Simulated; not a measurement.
# Cu on the Ca site in CaO: how the atoms around it move

Cu on the Ca site in CaO, a crystal with space group Fm3̄m: neutral, in a supercell of 54 atoms whose total spin moment was set to 1 μB. The atoms were relaxed with r²SCAN.

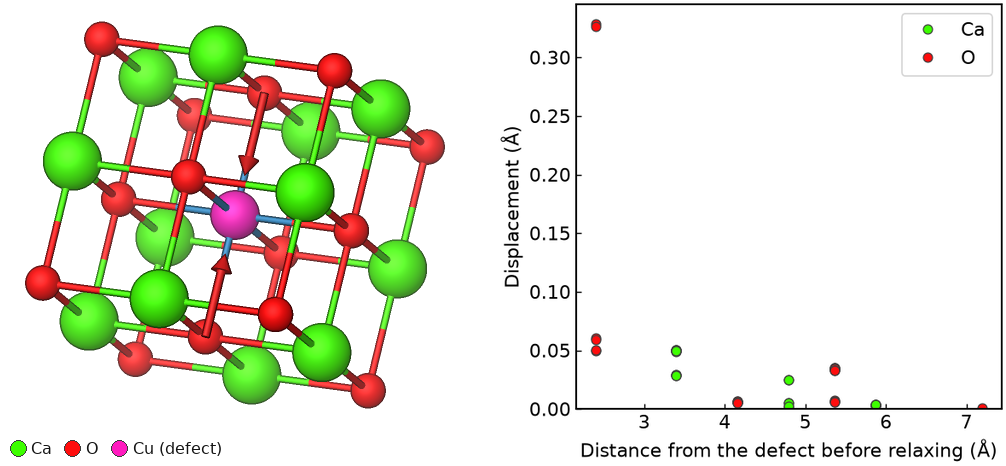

Left: the surroundings of the defect before relaxing, with arrows 5 times as long as the displacements. Right: how far each other atom moves.

The nearest neighbours of the Cu atom are six O. Some of them move toward it and others away: O from 2.40 Å to 2.07–2.46 Å. The largest displacement of another atom is 0.33 Å; beyond 5.1 Å, half the shortest distance between a defect and its periodic image, no atom moves by more than 0.04 Å.

Cost of the run (relaxation of atoms, r2SCAN, spin-polarised, Ca26CuO27, 54 atoms, k-mesh 1×1×1, cutoff 500 eV): 2.7 min of wall time on 8 threads of Arm Neoverse V2, shared host.
